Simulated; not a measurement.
# Run report: ZnSe, single-point calculation

- system: ZnSe (P4/nmm, 4 atoms in the cell)
- method: DFT LDA, scalar-relativistic, plane waves, PAW, PAW set soft_1, no spin polarisation

The structure derives from a Materials Project entry. Figures and captions count atoms from 1; the log counts them from 0 in places.

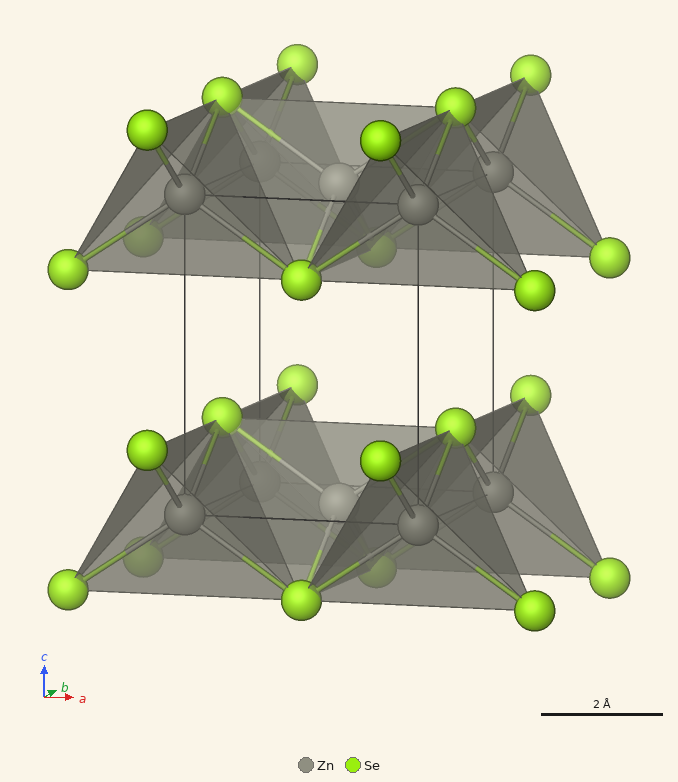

*The input geometry (polyhedral view of the cell of the calculation, seen slightly off an axis; polyhedra are completed across the faces of the cell).*

**Results in brief**

```tsv
quantity	value
outcome	converged
space group (tolerance 0.01 Å)	P4/nmm (129)
electrons treated	56
free energy	−17260.9096 eV
Fermi energy	7.232 eV
gap on the k-point mesh	1.08 eV
pressure	1.25 GPa
largest force (length of the vector)	0.824 eV/Å
hardware	1 thread of Arm Neoverse N1, 98 GiB of memory available, shared host
wall time	41 s
peak memory	0.44 GiB
```

**Notes**

Warnings of the run: the PAW datasets were made with another functional.

**Input**
```yaml
crystal:
  lattice:
    - [4.0733379042, 0.0, 0.0]
    - [0.0, 4.0733379042, 0.0]
    - [0.0, 0.0, 5.3760583941]
  atoms:
    - { symbol: Zn, position: [0.0, 0.0, 0.0] }
    - { symbol: Zn, position: [0.5, 0.5, 0.0] }
    - { symbol: Se, position: [0.0, 0.5, 0.2514479384] }
    - { symbol: Se, position: [0.5, 0.0, 0.7485520616] }
basis:
  ecutwfc: 520.0
kpoints:
  mp_grid: { grid: [8, 8, 6] }
hamiltonian:
  xc: lda
  pseudopotentials: { kind: paw, paw: { folder: soft_1 } }
scf:
  occupations: { method: gaussian, width: 0.05 }
output:
  forces: true
  stress: true
  eigenvalues: true
  write_density: true
  write_potential: true
  elf: true
  volumetric_format: npy
```

Run as:
```bash
dft run input.yaml --threads 1 --pin off --max-ram 2048MiB --backend cpu --events-out ev --progress --plain --runs-dir out
```

**Log**
```
Warning: [file] the record states the generating functional pbe (its physics header spells it `PBE`), which answers neither for hamiltonian.xc's functional nor for the lda family's — results may be inconsistent (PPs are generated against a specific XC)
Warning: [file] the record states the generating functional pbe (its physics header spells it `PBE`), which answers neither for hamiltonian.xc's functional nor for the lda family's — results may be inconsistent (PPs are generated against a specific XC)
Engine: dft, aarch64-unknown-linux-gnu
Pseudopotentials: kind: paw
Pseudopotential: Zn, paw, valence charge 12, recommended cutoff 420 eV (normal), [file]
Pseudopotential: Se, paw, valence charge 16, recommended cutoff 420 eV (normal), [file]
Functional definition: SPW92
  exchange = slater_x
  correlation = pw_c
Crystal: 4 atoms, lattice volume = 89.200 Å³
Basis set: ecut = 520 eV, 2419 PW (Γ)
Bands: 34, of which v1, the nominal top of the filled ones, is band 28 counted from 1 (27 counted from 0)
Symmetry: 16 space group operations
Space group: P4/nmm (ITA 129), of the structure as read, at distance tolerance 4.5e-5 Å
k-points: 60 of 384
Non-local potential: Zn, projectors of the file, l = 0: 2, l = 1: 2, l = 2: 3, l = 3: 1
Non-local potential: Se, projectors of the file, l = 0: 2, l = 1: 2, l = 2: 3, l = 3: 1
PAW form: soft (Blöchl's): semilocal exchange-correlation on the pseudo side does not see the compensation charge
PAW frozen core: Zn, regenerated for the run's functional, and the local potential with it (the file was generated under x = pbe(κ = 0.804, μ = 0.2195149727645171), c = pbe(β = 0.06672455060314922))
PAW frozen core: Se, regenerated for the run's functional, and the local potential with it (the file was generated under x = pbe(κ = 0.804, μ = 0.2195149727645171), c = pbe(β = 0.06672455060314922))
PAW one-centre angular grid: Zn, 590 points (default); XC on 64 Gauss nodes
PAW one-centre angular grid: Se, 590 points (default); XC on 64 Gauss nodes
Initial density: superposition of atomic densities (chi_scale 0.1, normalization cell, long waves kept (reshape's long-wave potential 0.08 eV rms))
Initial wavefunctions: pseudopotential atomic-orbital guess
Functional: x = slater, c = lda
SCF iter   1: F=—  HF=-17261.914174 eV  |F-HF|=—  |Δ(HF+E_count)|=         —  Δρ=6.14e-2  dr2=3.24e0  ethr=3.10e-3  ⟨swp⟩=6.6  Hψ=9185  notcnv=0
preconditioner: auto → Resta (q_TF=auto, 2.525 Å⁻¹)  ε∞=4.7  [insulator: Δε(μ)=0.458 eV  Ē_g=12.263 eV  σ=0.050 eV  W_gap=1.00  n_scr=28 (ndim 8)  ℏωp=23.6 eV  f_vac=0.106  D(μ)=0.00/eV (n_scr^D=0)  ε∞_Penn≈4.7]
SCF iter   2: F=—  HF=-17261.081772 eV  |F-HF|=—  |Δ(HF+E_count)|=   8.32e-1  Δρ=1.67e-2  dr2=3.32e-1  ethr=3.10e-3  ⟨swp⟩=2.9  Hψ=3840  notcnv=0  defer=108
SCF iter   3: F=—  HF=-17260.935597 eV  |F-HF|=—  |Δ(HF+E_count)|=   1.46e-1  Δρ=1.18e-2  dr2=1.25e-1  ethr=5.94e-4  ⟨swp⟩=2.0  Hψ=3605  notcnv=0  defer=108
SCF iter   4: F=—  HF=-17260.906970 eV  |F-HF|=—  |Δ(HF+E_count)|=   2.86e-2  Δρ=5.15e-3  dr2=1.52e-2  ethr=2.23e-4  ⟨swp⟩=2.8  Hψ=3363  notcnv=0  defer=108
SCF iter   5: F=—  HF=-17260.910318 eV  |F-HF|=—  |Δ(HF+E_count)|=   3.35e-3  Δρ=9.20e-4  dr2=8.35e-4  ethr=2.72e-5  ⟨swp⟩=2.4  Hψ=3902  notcnv=0  defer=108
SCF iter   6: F=—  HF=-17260.909466 eV  |F-HF|=—  |Δ(HF+E_count)|=   8.52e-4  Δρ=6.17e-4  dr2=2.18e-4  ethr=1.49e-6  ⟨swp⟩=2.0  Hψ=3612  notcnv=0  defer=108
SCF iter   7: F=—  HF=-17260.909575 eV  |F-HF|=—  |Δ(HF+E_count)|=   1.09e-4  Δρ=1.77e-4  dr2=3.32e-5  ethr=3.90e-7  ⟨swp⟩=2.0  Hψ=2888  notcnv=0  defer=108
SCF iter   8: F=—  HF=-17260.909587 eV  |F-HF|=—  |Δ(HF+E_count)|=   1.18e-5  Δρ=2.71e-5  dr2=7.51e-7  ethr=5.94e-8  ⟨swp⟩=2.1  Hψ=3067  notcnv=0  defer=108
SCF iter   9: F=-17260.909588 eV  HF=-17260.909588 eV  |F-HF|=5.33e-8  |Δ(HF+E_count)|=   6.62e-7  Δρ=1.09e-5  dr2=6.20e-8  ethr=1.79e-10  ⟨swp⟩=14.8  Hψ=18732  notcnv=0
SCF 1 converged in 9 iterations: F = -17260.909588 eV  dr2 = 6.20e-8
  greatest PAW one-centre occupation: 1.000 electrons in one spin orbital (limit 2), on the Se atom at site 3 (counted from 0), in its partial waves of l = 2
```

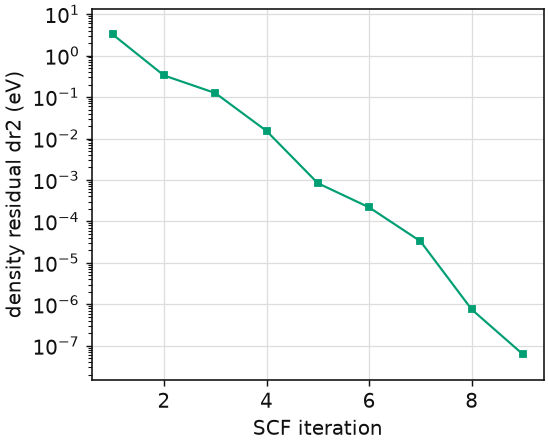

*Convergence of the self-consistent field: density residual dr2 against the SCF iteration.*

The residual falls at every step.

```
SCF converged after 9 iterations
Free energy (F): -17260.909588 eV
Harris-Foulkes:  -17260.909588 eV  (|F-HF|=5.33e-8)
Internal energy: -17260.909588 eV  (E = F + TS)
E sigma→0 (E₀):  -17260.909588 eV
Fermi energy:    7.231836 eV
--- Per-component energies (eV) ---
  E_band       = -797.298096
  E_kinetic    = 520.793206
  E_local      = -10177.238955  (includes V_loc(G=0)·N_el)
  E_nonlocal   = 946.057557
  E_hartree    = 4717.473200
  E_xc         = -326.060636
  E_vxc        = -285.733803  (∫ρ·V_xc dr)
  E_paw        = -7743.505079  (= ΣΔE_a)
  E_vpaw       = -1236.136619  (= ΣTr[D̂ρ^β])
  E_aug_tail   = 0.000174  (compensation charges beyond the density's cutoff)
  E_ewald      = -5205.978061
  E_core_change = 7.549007  (= ΣΔE_core)
  E_smearing   = -0.000000  (= −TS)
  E_closure    = -0.000000  (closes the sum)
  Σ components = -17260.909588   (vs F -17260.909588, Δ=0.00e0)
--- Forces (eV/Å), atoms counted from 1 ---
  atom   1  Zn     0.00000000     0.00000000    -0.00000000
  atom   2  Zn     0.00000000     0.00000000     0.00000000
  atom   3  Se    -0.00000000     0.00000000     0.82421549
  atom   4  Se    -0.00000000     0.00000000    -0.82421549
  max |Σ_I F_I| component: 8.67e-19 eV/Å
--- Stress (GPa, compression-positive) ---
        0.466777       0.000000       0.000000
        0.000000       0.466777       0.000000
        0.000000       0.000000       2.802460
  P = ⅓ Tr σ = 1.2453 GPa (12.453 kbar)
--- Band table (eV; the first three rows and the last of 60) ---
  k-point 0: bands = ["-40.5873", "-40.5869", "-40.5814", "-40.5811", "-40.5650", "-40.5650", "-40.5645", "-40.5645", "-40.5541", "-40.5539", "-7.2298", "-5.9176", "-0.7271", "-0.7219", "-0.6785", "-0.6785", "-0.4410", "-0.2523", "-0.2523", "-0.0806", "-0.0252", "0.2240", "2.3532", "3.5787", "3.5787", "6.3735", "6.3735", "6.6920", "7.7716", "8.2977", "8.8882", "12.1499", "12.5255", "12.5255"]
  k-point 1: bands = ["-40.5873", "-40.5870", "-40.5814", "-40.5811", "-40.5649", "-40.5649", "-40.5646", "-40.5646", "-40.5541", "-40.5540", "-7.1816", "-5.9835", "-0.7218", "-0.7172", "-0.6829", "-0.6829", "-0.4751", "-0.2515", "-0.2515", "-0.0790", "-0.0253", "0.2240", "2.4629", "3.6392", "3.6392", "6.1422", "6.2507", "6.2507", "7.8234", "8.8842", "9.2128", "11.8476", "12.7176", "12.7176"]
  k-point 2: bands = ["-40.5872", "-40.5870", "-40.5813", "-40.5812", "-40.5649", "-40.5649", "-40.5646", "-40.5646", "-40.5541", "-40.5540", "-7.0661", "-6.1344", "-0.7217", "-0.6916", "-0.6916", "-0.6869", "-0.5491", "-0.2502", "-0.2502", "-0.0759", "-0.0253", "0.2240", "2.7064", "3.7750", "3.7750", "5.4203", "5.9975", "5.9975", "7.9390", "9.5302", "10.1608", "11.3295", "13.1771", "13.1771"]
  k-point 59: bands = ["-40.5867", "-40.5867", "-40.5813", "-40.5813", "-40.5650", "-40.5650", "-40.5648", "-40.5648", "-40.5539", "-40.5539", "-6.0225", "-6.0225", "-0.8811", "-0.8811", "-0.3946", "-0.3946", "-0.1854", "-0.1854", "-0.1283", "-0.1283", "-0.1111", "-0.1111", "1.8191", "1.8191", "3.5090", "3.5090", "3.6271", "3.6271", "11.7397", "11.7397", "12.2982", "12.2982", "15.0099", "15.0099"]
```

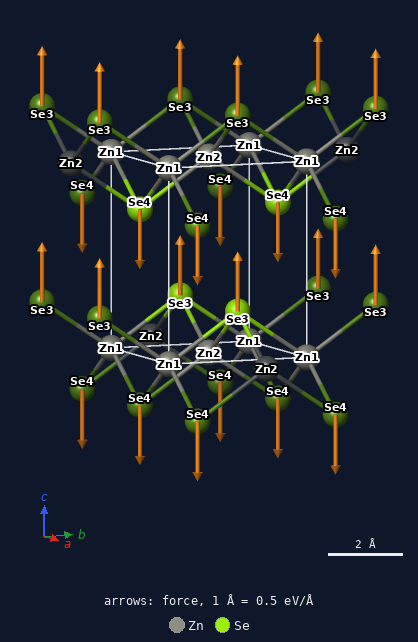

*Forces on the atoms as orange arrows (ball-and-stick view of the cell of the calculation, seen slightly off an axis; neighbours outside the cell are drawn fainter; atoms are numbered from 1 in the order of the input).*

The largest act on Se3, Se4 (0.82 eV/Å). The geometry is not a stationary point of this energy.

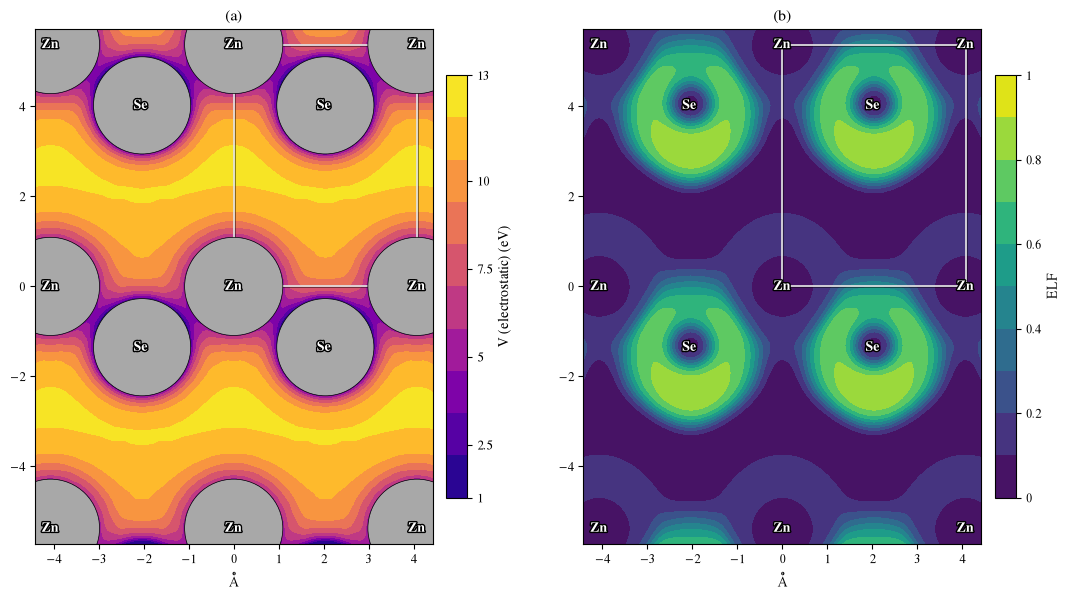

*(a) electrostatic potential energy of an electron; (b) electron localisation function on the (010) plane of the conventional cell. Grey discs, where drawn, cover atomic cores.*

Atoms in the plane: Zn and Se. Zn–Se (2.44 Å): the ELF is about 0.55 at the midpoint. Outside the cores the potential energy rises away from the atoms and is highest about 2.3 Å from the nearest atoms; outside the discs it spans about 11 eV, and its zero is arbitrary. The fields are those of the smooth PAW valence density.

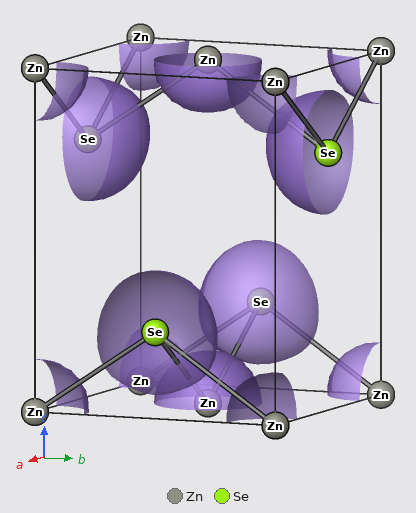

*Isosurface of the valence electron density at 0.6 e/Å³ (purple), seen slightly off an axis. Sticks mark near contacts. The outline is the cell set on symmetry axes.*

At this value the density breaks into separate islands; it holds about 80 % of the electrons treated as valence. It is pinched off along the Zn–Se (2.44 Å) contacts. On the grid the lowest density along these lines, outside the cores, is 0.43 e/Å³ (Zn–Se, 2.44 Å).

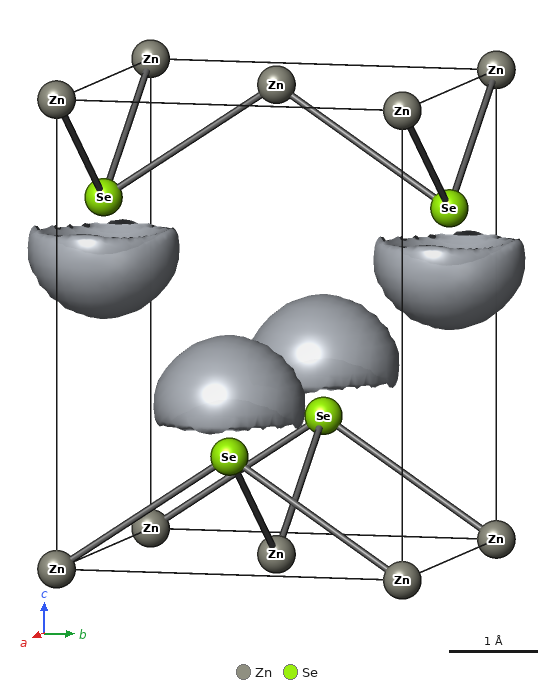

*Isosurface of the electron localisation function at 0.8 (grey), seen slightly off an axis. Only the valence region is drawn (cores and ρ < 0.01 e/Å³ removed). Sticks mark near contacts. The outline is the cell set on symmetry axes.*

Profiles from the grid: Zn–Se (2.44 Å): the ELF is about 0.55 at the midpoint.
